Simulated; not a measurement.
# O_N in Si3N4 (P6_3/m), charge −1, part 2 of 2

Aim: the structure, spin and electronic states of O_N in Si3N4 (P6_3/m) with charge −1. The model is a cell of 126 host atoms with 1 N taken out and 1 O put in.

Plane-wave PAW DFT, PBEsol; relaxation and single points of a defect supercell at fixed charge in a uniform background.

So far: The structure; Relaxation, PBEsol.

## (2) Relaxation, PBEsol (continued)

Level of this step: plane-wave PAW DFT, PBEsol; relaxation of all atoms of a defect supercell at fixed charge in a uniform background; PAW set soft_1.

The steps of the relaxation:

| step | energy less that of the first step (eV) | largest force component (eV/Å) |
| --- | --- | --- |
| 1 | 0.0000 | 3.3863 |
| 2 | -3.3123 | 1.9467 |
| 3 | -5.3444 | 1.0077 |
| 4 | -6.0398 | 2.1031 |
| 5 | -6.5509 | 1.9584 |
| 6 | -6.3076 | 3.9992 |
| 7 | -6.8351 | 0.5308 |
| 8 | -6.9058 | 0.7379 |
| 9 | -6.9979 | 0.8689 |
| 10 | -7.1267 | 0.6643 |
| 11 | -7.2563 | 1.8119 |
| 12 | -7.3301 | 0.6736 |
| 13 | -7.3735 | 0.5710 |
| 14 | -7.3874 | 0.5835 |
| 15 | -7.4199 | 0.1356 |
| 16 | -7.4203 | 0.1736 |
| 17 | -7.4287 | 0.0288 |
| 18 | -7.4289 | 0.0311 |
| 19 | -7.4289 | 0.0087 |

Relaxation step 6 was tried and not accepted.

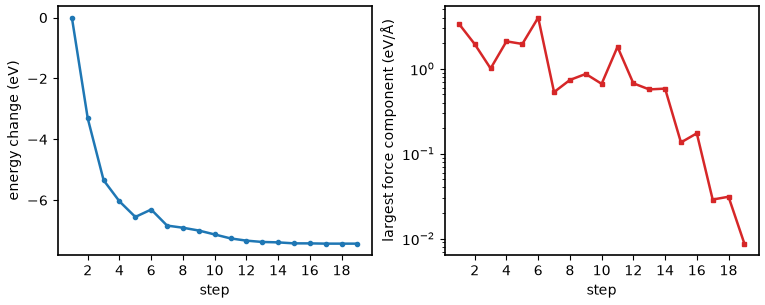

Energy and largest force along the relaxation.

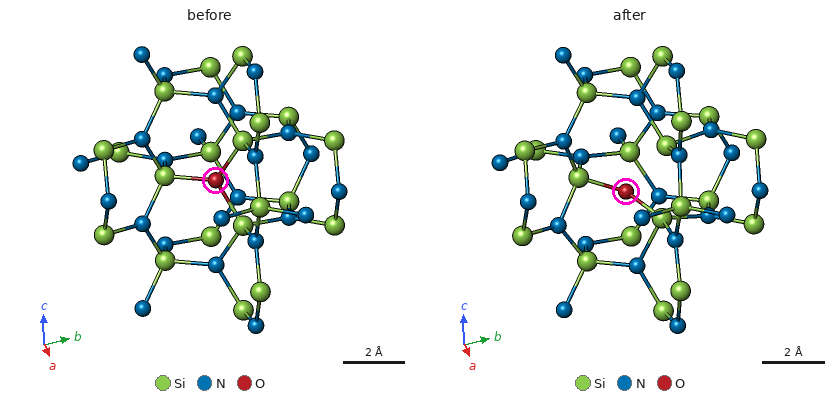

Before and after: the atoms that start within 5 Å of the centre. O83, which moves most, is ringed if it is among them.

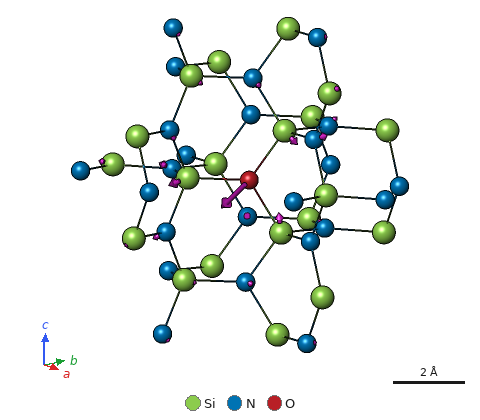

Displacements in the relaxation from the typed sites near the centre, exaggerated, the mean shift taken out; the longest in the cell stands for 0.97 Å.

The atoms that moved most (Å, from the sites as typed, ahead of the random displacement, the mean shift of all atoms taken out):

| atom | dx | dy | dz | length |
| --- | --- | --- | --- | --- |
| O83 | -0.501 | -0.562 | -0.616 | 0.973 |
| Si56 | -0.093 | -0.255 | -0.128 | 0.300 |
| Si59 | 0.030 | -0.032 | 0.245 | 0.249 |
| Si101 | 0.078 | 0.163 | -0.142 | 0.230 |
| N62 | -0.096 | -0.171 | 0.047 | 0.202 |
| N123 | 0.066 | 0.160 | 0.066 | 0.185 |
| N74 | 0.012 | -0.138 | -0.080 | 0.160 |
| Si52 | -0.045 | -0.132 | 0.020 | 0.141 |

The largest force component ends at 0.0087 eV/Å, within the tolerance of 0.02 eV/Å. The energy fell by 7.43 eV, counted from the randomly displaced start.

Neighbours of O83 at the end:

| atom | distance (Å) |
| --- | --- |
| Si56 | 1.620 |
| Si59 | 1.674 |
| N62 | 2.339 |
| N41 | 2.454 |
| Si44 | 2.481 |
| N74 | 2.513 |
| N71 | 2.594 |
| Si101 | 2.614 |
| Si14 | 2.648 |

Among the bonds that opened: Si101–O83 1.74 to 2.61 Å.

Among the atoms that came to bonding distance: Si101–Si59 2.53 Å (from 2.91).

## (3) Single point

The relaxed structure is kept and the sampling changed to a 2×2×2 shifted mesh. This run also reports how far each state near the gap is spread.

The sampling is now a 2×2×2 shifted mesh.

File qm1.point/input.yaml:

```yaml
crystal:
  checkpoint: "../qm1.relax.run"
  host: checkpoint
total_charge: -1
basis:
  ecutwfc: 420
  xc_grid: 2
hamiltonian:
  xc: pbesol
  pseudopotentials: { kind: paw, paw: { folder: soft_1 }, xc_functional: pbe }
kpoints:
  mp_grid: { grid: [2, 2, 2], shift: [0.5, 0.5, 0.5] }
scf:
  occupations: { method: fermi_dirac, width: 0.01 }
  max_iter: 80
output:
  forces: true
  eigenvalues: true
  charged_corrections:
    epsilon: [4.29, 4.29, 4.37]
    static_epsilon: [8.29, 8.29, 8.25]
    defect_position: [0.576408, 0.453208, 0.583333]
  eigenstates: { localisation: true }
  populations: true
  band_densities: [{ bands: [v1, v1] }, { bands: [c1, c1] }]
  write_density: true
  write_potential: true
  volumetric_format: npy
checkpoint:
  read: "../qm1.relax.run"
  write: "../qm1.point.run"
  compress: false
  write_wavefunctions: false
  write_every: 100000
```

The run is started by

```sh
$ dft run input.yaml --threads 8 --pin off --max-ram 22609MiB --backend cpu --events-out ev --progress --plain --runs-dir out
```

Numbers of over 12 decimals in the logs are rounded to 6 here.

The program printed:

```text
[...]
crystal.checkpoint: the structure is that of <dir>, a `relax` run, at its step 19: its result, under pbesol at a charge of -1 e; 126 atoms read, 0 with a starting moment; crystal.structure_sha256 for this input is
[...]
Crystal: 126 atoms, lattice volume = 1318.628 Å³
Basis set: ecut = 420 eV, 25805 PW (Γ), exchange–correlation on 180×180×120 points (8 copies of the dense FFT grid, shifted against one another)
Bands: 415, of which v1, the nominal top of the filled ones, is band 289 counted from 1 (288 counted from 0)
Symmetry: 1 space group operations
[...]
k-points: 4 of 8 (time reversal used)
[...]
iter 1 solved again at ethr=7.49e-8 eV; its pass at ethr=3.10e-3 eV (dr2=4.33e-4 eV) is discarded
[...]
SCF iter   4: F=-61132.741050 eV  HF=-61132.741050 eV  |F-HF|=1.76e-8  |Δ(HF+E_count)|=   3.15e-8  Δρ=1.14e-6  dr2=2.36e-8  ethr=1.73e-11  ⟨swp⟩=15.5  Hψ=11613  notcnv=0
SCF 1 converged in 4 iterations: F = -61132.741050 eV  dr2 = 2.36e-8
[...]
SCF converged after 4 iterations
Free energy (F): -61132.741050 eV
[...]
Internal energy: -61132.741050 eV  (E = F + TS)
E sigma→0 (E₀):  -61132.741050 eV
Fermi energy:    10.977220 eV
[...]
--- Forces (eV/Å), atoms counted from 1 ---
  atom   1  Si     0.00044661    -0.00016695    -0.00089896
  atom   2  Si     0.00226909    -0.00100387     0.00092318
  [... 38 atoms left out ...]
  atom  41  N      0.00171372    -0.00391046     0.00142238
  [... 14 atoms left out ...]
  atom  56  Si     0.00290270     0.00033948     0.00211554
  [... 2 atoms left out ...]
  atom  59  Si     0.00544352    -0.00125740     0.00744662
  [... 6 atoms left out ...]
  atom  66  N     -0.00148342    -0.00340573     0.00115071
  [... 14 atoms left out ...]
  atom  81  N     -0.00220113     0.00060976    -0.00566308
  [... 1 atom left out ...]
  atom  83  O     -0.00748404     0.00997757    -0.00534350
  [... 17 atoms left out ...]
  atom 101  Si     0.00100297    -0.00121324     0.00041822
  [... 6 atoms left out ...]
  atom 108  N      0.00117820    -0.00173104     0.00087965
  [... 7 atoms left out ...]
  atom 116  N      0.00112781    -0.00143892    -0.00023982
  [... 8 atoms left out ...]
  atom 125  N     -0.00071289     0.00212960    -0.00049381
  [... 1 atom left out ...]
  max |Σ_I F_I| component: 3.92e-5 eV/Å
[...]
F Makov-Payne    = n/a  (the rows are of the electrons' constant alone; dft place-levels tells what screens the charge)
[...]
--- Band table (eV) ---
[...]
[... further k-points left out ...]
--- Löwdin populations: 126 sites ---
  site symbol       q [e]
     0     Si      2.6500
     1     Si      2.6495
  [... 38 atoms left out ...]
    40      N      5.9009
  [... 14 atoms left out ...]
    55     Si      2.5971
  [... 2 atoms left out ...]
    58     Si      2.8137
  [... 6 atoms left out ...]
    65      N      5.8976
  [... 14 atoms left out ...]
    80      N      5.8847
  [... 1 atom left out ...]
    82      O      6.7401
  [... 17 atoms left out ...]
   100     Si      3.1580
  [... 6 atoms left out ...]
   107      N      5.9036
  [... 7 atoms left out ...]
   115      N      5.8961
  [... 8 atoms left out ...]
   124      N      5.8752
  [... 1 atom left out ...]
  spilling = 0.014184 (of n_electrons = 578.000000)
--- Band densities, each state counted as filled ---
  window                                       electrons  max residual (eV)  cut levels
  bands: [v1, v1]                               2.000000             1.8e-9           0
  bands: [c1, c1]                               2.000000             1.1e-4           0
```

Wall time 2 min (8 threads of Arm Neoverse V2, shared host); peak memory 9.1 GiB.

Under PBEsol at a 2×2×2 shifted mesh the largest force component on this structure is 0.01 eV/Å.

States next to the filling edge at the first k-point, on the run's own zero (eigenstates.tsv). The participation number counts the atoms that a state is spread over, of 126; bands count from 0.

| spin | band | energy (eV) | occupation | participation | largest share on | share |
| --- | --- | --- | --- | --- | --- | --- |
| both | 283 | 7.668 | 2.00 | 45.6 | N41 | 0.07 |
| both | 284 | 7.710 | 2.00 | 29.9 | N61 | 0.09 |
| both | 285 | 7.818 | 2.00 | 35.6 | N104 | 0.08 |
| both | 286 | 7.862 | 2.00 | 45.9 | N24 | 0.07 |
| both | 287 | 7.976 | 2.00 | 15.1 | N108 | 0.15 |
| both | 288 | 9.436 | 2.00 | 6.8 | Si101 | 0.30 |
| both | 289 | 12.545 | 0.00 | 21.6 | Si101 | 0.16 |
| both | 290 | 12.612 | 0.00 | 100.4 | Si13 | 0.02 |
| both | 291 | 12.702 | 0.00 | 109.3 | Si92 | 0.02 |
| both | 292 | 12.756 | 0.00 | 91.6 | Si3 | 0.03 |
| both | 293 | 12.887 | 0.00 | 77.3 | Si52 | 0.04 |

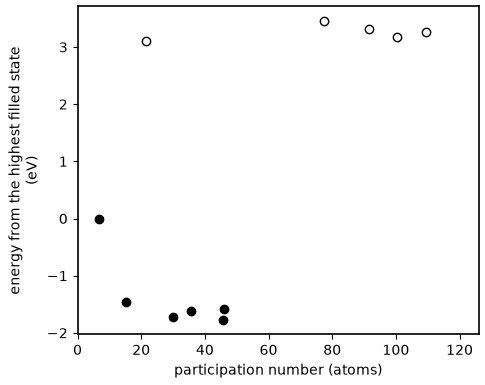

States next to the filling edge at the first k-point: energy against spread. Filled marks are occupied, open marks empty.

Under PBEsol at the first k-point of a 2×2×2 shifted mesh, the highest filled state is spread over 7 of 126 atoms, and the lowest empty one, 3.11 eV above it, is spread over 22 of 126 atoms.

Löwdin populations of the atoms near the centre, and their excess over far atoms of the same element, which can also hold differences between inequivalent host sites (the log counts sites from 0):

| atom | distance from the centre (Å) | electrons | excess |
| --- | --- | --- | --- |
| O83 | 0.97 | 6.740 | - |
| Si59 | 1.52 | 2.814 | 0.165 |
| Si101 | 1.73 | 3.158 | 0.509 |
| Si56 | 1.99 | 2.597 | -0.052 |
| N116 | 2.73 | 5.896 | -0.013 |
| N66 | 2.80 | 5.898 | -0.011 |
| N81 | 2.81 | 5.885 | -0.024 |
| N125 | 2.84 | 5.875 | -0.034 |

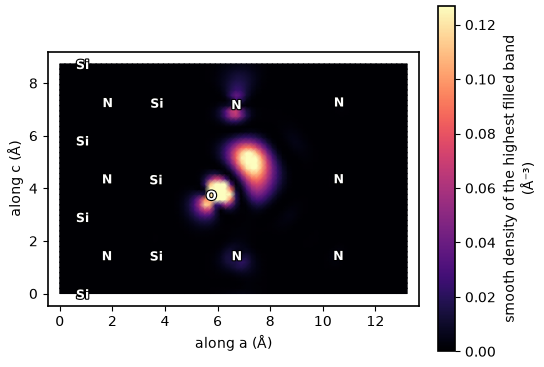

Smooth density of the highest filled band in the ac plane at fractional y = 0.453, through the centre, with atoms of Si and N and O within 0.45 Å of it.

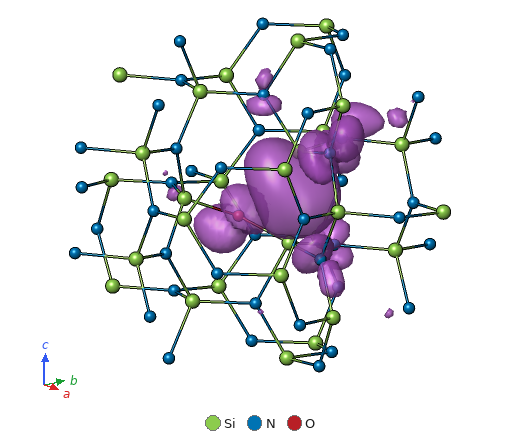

Surface of smooth density of the highest filled band = 0.022 Å⁻³, which holds about 70 % of the integral of its size. Atoms within 5.5 Å of the centre are drawn.

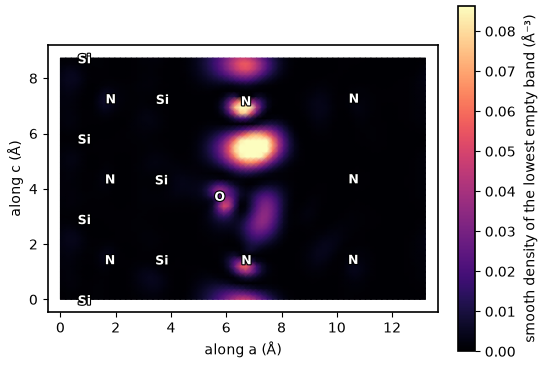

Smooth density of the lowest empty band in the ac plane at fractional y = 0.453, through the centre, with atoms of Si and N and O within 0.45 Å of it.

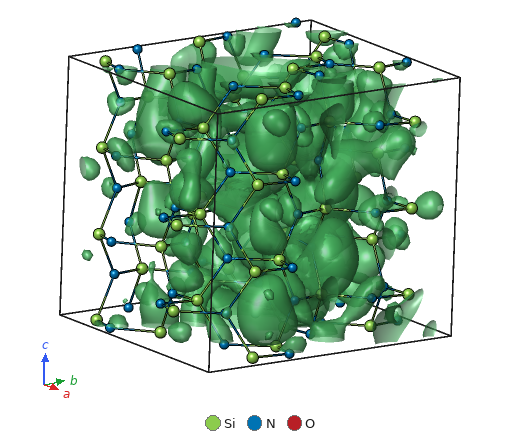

Surface of smooth density of the lowest empty band = 0.0019 Å⁻³, which holds about 70 % of the integral of its size. Bonds to atoms that aren't drawn are left out.

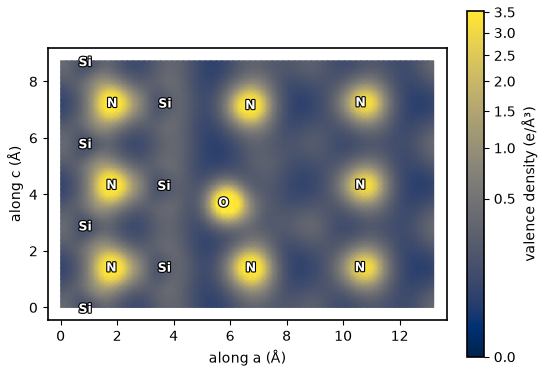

Valence density in the ac plane at fractional y = 0.453, through the centre, with atoms of Si and N and O within 0.45 Å of it. It is the smooth field of the valence electrons, not physical close to the nuclei. The colour scale is stretched toward low values.

## (4) Summary of results

```
charge                                                                 : −1
total moment                                                           : none, the run has no spin polarisation
energy gained in the first finished relaxation of this state as set up : 7.43 eV, from the randomly displaced start
largest displacement from the ideal sites                              : 0.97 Å
neighbours of O83                                                      : Si 1.62, Si 1.67, N 2.34, N 2.45, Si 2.48, N 2.51 Å
correction by place-levels, image charge and alignment (PBEsol)        : 0.17 eV
move of O83 off its site                                               : 0.97 Å
highest filled state at the first k-point                              : spread over 7 of 126 atoms
lowest empty state at the first k-point                                : 3.11 eV above it, spread over 22 of 126 atoms
```

In words: At charge −1 the cell relaxes by 7.43 eV from its start (a figure that depends in part on that start) in its first finished relaxation; after the last one (PBEsol) atoms stand up to 0.97 Å from the ideal sites; at the first k-point the highest filled state is spread over 7 of 126 atoms and the lowest empty one lies 3.11 eV above it. place-levels (PBEsol) holds charge −1 at 0 μB, and puts (0/−1) at 2.56 eV (no change of the lowest state) above the valence top, with a gap of 4.19 eV. The energy fell by 7.429 eV from the randomly displaced start; against the sites as typed, O83 ends farthest off, by 0.97 Å, once the mean shift is taken out. O83 ends 0.97 Å from where it was put, so the defect's name tells the start alone. Against a neutral run at the same places, place-levels reads the difference in charge as narrow (1.32 Å where it is widest against the cell, wide from 1.51 Å); the carrier so read can be that of either run. What this leaves open: the images are only 8.7 Å apart; PBEsol makes the gap too small and tends to spread out bound carriers.

[Logs are printed without paths, hosts, clocks, repeated set-up lines and the standing remarks that a program may print on its own settings, such as how far it seeks lower states.]

[Hosts, paths, dates, database ids (printed as entryN), source tags and the programs' standing remarks are cut or masked in the printed files.]

[A defect's name tells the site on which it was built; relaxed atoms can leave that site.]

[For some hosts the program warned that the k-mesh of the response run may be too coarse for force constants and the static dielectric constant; such warnings are not shown here.]
